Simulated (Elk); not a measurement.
# Which kernel shows the exciton? All-electron spectra of RbBr (Pm-3m), part 2 of 2

Can a cheap TDDFT kernel stand in for the Bethe-Salpeter equation in RbBr (Pm-3m)?

Elk 11.2.3 (patched build); LDA with a scissors shift, linear response and BSE, all-electron APW+lo. Known limits of the many-body steps: not at the basis limit; coarse k mesh; bindings not settled in the k mesh.

So far. Step 10 (BSE): ε(0) = 2.18, tallest peak 5.50 at 7.76 eV; lowest state 5.584 eV. Step 11 (BSE, triplet (no exchange term)): The lowest triplet lies at 5.524 eV; without spin-orbit coupling triplets are dark, so no spectrum is read.

## 12. BSE, no direct term

Level of this step: Bethe-Salpeter equation on LDA with a scissors shift, all-electron APW+lo (Elk).

Contents of elk.in:

```
tasks
  185
  186
  187

xctype
  3

rgkmax
  8.5

gmaxvr
  18.0

lmaxapw
  10

lmaxo
  8

nxlo
  2

lorbcnd
  .true.

autolinengy
  .true.

tshift
  .false.

ngridk
  4 4 4

vkloff
  0.05 0.15 0.25

nempty
  10

swidth
  0.00551

scissor
  0.09512

gmaxrf
  2.5

wplot
  308 100 0
  0.0 0.5667

optcomp
  1 1
  2 2
  3 3

nvbse
  3

ncbse
  3

hdbse
  .false.

sppath
  './'

avec
  7.7971560660 0.0000000000 0.0000000000
  0.0000000000 7.7971560660 0.0000000000
  0.0000000000 0.0000000000 7.7971560660

atoms
  2
  'Rb.in'
  1
  0.0000000000 0.0000000000 0.0000000000
  'Br.in'
  1
  0.5000000000 0.5000000000 0.5000000000
```

Command:

```sh
> OMP_NUM_THREADS=4 elk > log
```

Numbers of over 12 decimals in the logs are rounded to 6 here.

The log of the run:

```text
┌─────────────────────────────────┐
│ Elk code version 11.2.3 started │
└─────────────────────────────────┘

┌────────────────────┐
│ Current task : 185 │
└────────────────────┘

Info(writehmlbse): setting up BSE Hamiltonian matrix
Info(hmlxbse): 1 of 64 k-points
Info(hmlxbse): 2 of 64 k-points
[... further progress lines ...]

Info(writehmlbse): BSE Hamiltonian matrix written to HMLBSE.OUT

┌────────────────────┐
│ Current task : 186 │
└────────────────────┘
Info(writeevbse): diagonalising the BSE Hamiltonian matrix

Info(writeevbse):
 BSE eigenvectors and eigenvalues written to EVBSE.OUT
 BSE eigenvalues written to EIGVAL_BSE.OUT

┌────────────────────┐
│ Current task : 187 │
└────────────────────┘

Info(dielectric_bse):
 dielectric tensor written to EPSILON_BSE_ij.OUT
 for components
  i = 1, j = 1
  i = 2, j = 2
  i = 3, j = 3

┌──────────────────┐
│ Elk code stopped │
└──────────────────┘
```

It took 13 s on 4 threads of Arm Neoverse V1, shared host; peak memory 0.17 GiB; 64 s of CPU time.

ε(0) = 1.88, tallest peak 3.85 at 9.26 eV; lowest state 6.587 eV.

## 13. BSE, fewer transitions

Changes to elk.in since step 12:

```diff
@@ -60,9 +60,6 @@
 nvbse
-  3
+  2
 
 ncbse
-  3
-
-hdbse
-  .false.
+  2
```

Command:

```sh
> OMP_NUM_THREADS=4 elk > log
```

The log of the run:

```text
┌─────────────────────────────────┐
│ Elk code version 11.2.3 started │
└─────────────────────────────────┘

┌────────────────────┐
│ Current task : 185 │
└────────────────────┘

Info(writehmlbse): setting up BSE Hamiltonian matrix
Info(hmlxbse): 1 of 64 k-points
Info(hmlxbse): 2 of 64 k-points
[... further progress lines ...]

Info(writehmlbse): BSE Hamiltonian matrix written to HMLBSE.OUT

┌────────────────────┐
│ Current task : 186 │
└────────────────────┘
Info(writeevbse): diagonalising the BSE Hamiltonian matrix

Info(writeevbse):
 BSE eigenvectors and eigenvalues written to EVBSE.OUT
 BSE eigenvalues written to EIGVAL_BSE.OUT

┌────────────────────┐
│ Current task : 187 │
└────────────────────┘

Info(dielectric_bse):
 dielectric tensor written to EPSILON_BSE_ij.OUT
 for components
  i = 1, j = 1
  i = 2, j = 2
  i = 3, j = 3

┌──────────────────┐
│ Elk code stopped │
└──────────────────┘
```

Wall time 40 s (4 threads); peak memory 0.17 GiB.

ε(0) = 1.84, tallest peak 3.89 at 6.56 eV; lowest state 5.624 eV.

## 14. BSE, beyond Tamm-Dancoff

Changes to elk.in since step 13:

```diff
@@ -60,6 +60,9 @@
 nvbse
-  2
+  3
 
 ncbse
-  2
+  3
+
+bsefull
+  .true.
```

Command:

```sh
> OMP_NUM_THREADS=4 elk > log
```

The log of the run:

```text
┌─────────────────────────────────┐
│ Elk code version 11.2.3 started │
└─────────────────────────────────┘

┌────────────────────┐
│ Current task : 185 │
└────────────────────┘

Info(writehmlbse): setting up BSE Hamiltonian matrix
Info(hmlxbse): 1 of 64 k-points
Info(hmlxbse): 2 of 64 k-points
[... further progress lines ...]

Info(writehmlbse): BSE Hamiltonian matrix written to HMLBSE.OUT

┌────────────────────┐
│ Current task : 186 │
└────────────────────┘
Info(writeevbse): diagonalising the BSE Hamiltonian matrix

Info(writeevbse):
 BSE eigenvectors and eigenvalues written to EVBSE.OUT
 BSE eigenvalues written to EIGVAL_BSE.OUT

┌────────────────────┐
│ Current task : 187 │
└────────────────────┘

Info(dielectric_bse):
 dielectric tensor written to EPSILON_BSE_ij.OUT
 for components
  i = 1, j = 1
  i = 2, j = 2
  i = 3, j = 3

┌──────────────────┐
│ Elk code stopped │
└──────────────────┘
```

Elapsed: 98 s, on 4 threads; peak memory 0.2 GiB.

ε(0) = 2.18, tallest peak 5.53 at 7.71 eV; lowest state 5.584 eV.

## 15. BSE, a keyword of another program

Changes to elk.in since step 14:

```diff
@@ -65,4 +65,4 @@
 
-bsefull
-  .true.
+nbandso
+  4
```

Command:

```sh
> OMP_NUM_THREADS=4 elk > log
```

The log of the run:

```text
┌─────────────────────────────────┐
│ Elk code version 11.2.3 started │
└─────────────────────────────────┘

Error(readinput): invalid block name : nbandso
```

Wall time 0.01 s (4 threads); peak memory 0.05 GiB.

The run stopped with an error after 0.01 s.

The program's words: Error(readinput): invalid block name : nbandso

The fault put into this input: a keyword that this program doesn't know.

## 16. The spectra together

All on the shifted 4×4×4 mesh, broadened by 0.15 eV. Times are wall times on 4 threads of Arm Neoverse V1, shared host, good to a factor of about two. BSE times leave out the screening step.

```csv
level,ε(0),tallest peak (eV),height,lowest state (eV),binding (eV),time
independent particles,2.78,9.11,5.22,-,-,1.8 s
RPA with local fields,2.45,9.16,3.67,-,-,7.8 s
bootstrap kernel,2.89,8.26,5.95,-,-,8.1 s
adiabatic LDA kernel,2.58,9.16,4.16,-,-,11 s
BSE,2.18,7.76,5.50,5.584,0.996,58 s
"BSE, triplet (no exchange term)",-,-,-,5.524,1.056,47 s
"BSE, no direct term",1.88,9.26,3.85,6.587,-0.007,13 s
"BSE, fewer transitions",1.84,6.56,3.89,5.624,0.956,40 s
"BSE, beyond Tamm-Dancoff",2.18,7.71,5.53,5.584,0.996,98 s
```

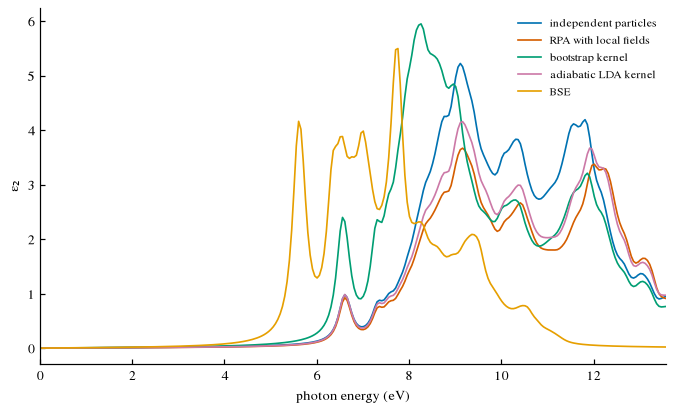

ε₂ at each level.

## 17. Summary of results

| Property | Result |
| --- | --- |
| LDA gap | 3.67 eV |
| TB09 gap | 6.30 eV (loop not fully converged; the shift rests on it) |
| lowest exciton, BSE | 5.58 eV (not settled in the k mesh) |
| kernel nearest to BSE | bootstrap kernel |

Judged by the weight under ε₂ up to 1 eV above the direct gap, bootstrap kernel comes nearest to BSE (37 % of it); the others hold 15 % (independent particles), 14 % (adiabatic LDA kernel) and 13 % (RPA with local fields). BSE puts the lowest exciton at 5.58 eV, 1.00 eV under the least direct gap on this mesh; one mesh cell's Coulomb term is 1.01 eV, so the binding is not shown settled. Local fields lower ε(0) from 2.78 to 2.45. BSE gives 2.18 from its narrow window of bands, against 1.88 without the direct term. No kernel puts its tallest peak under the direct gap; smaller peaks under it are not judged by this test. The variant «triplet (no exchange term)» moves the lowest state by −0.060 eV. The variant «no direct term» moves the lowest state by +1.003 eV. The variant «fewer transitions» moves the lowest state by +0.040 eV. The variant «beyond Tamm-Dancoff» moves the lowest state by under 1 meV. The mesh is coarse, so peak shapes are jagged and only trends between levels carry over. The shifted mesh breaks the symmetry, so axes that should agree can differ.

[Paths, hosts, dates, memory and timing lines, banners, echoed tables and standing remarks are left out of the program output.]

[Logs are printed without paths, hosts, clocks, repeated set-up lines and the standing remarks that a program may print on its own settings, such as how far it seeks lower states.]

[Runs of the session that timed out or met a known fault of the program may be left out.]

[Hosts, paths, dates, database ids (printed as entryN), source tags and the programs' standing remarks are cut or masked in the printed files.]
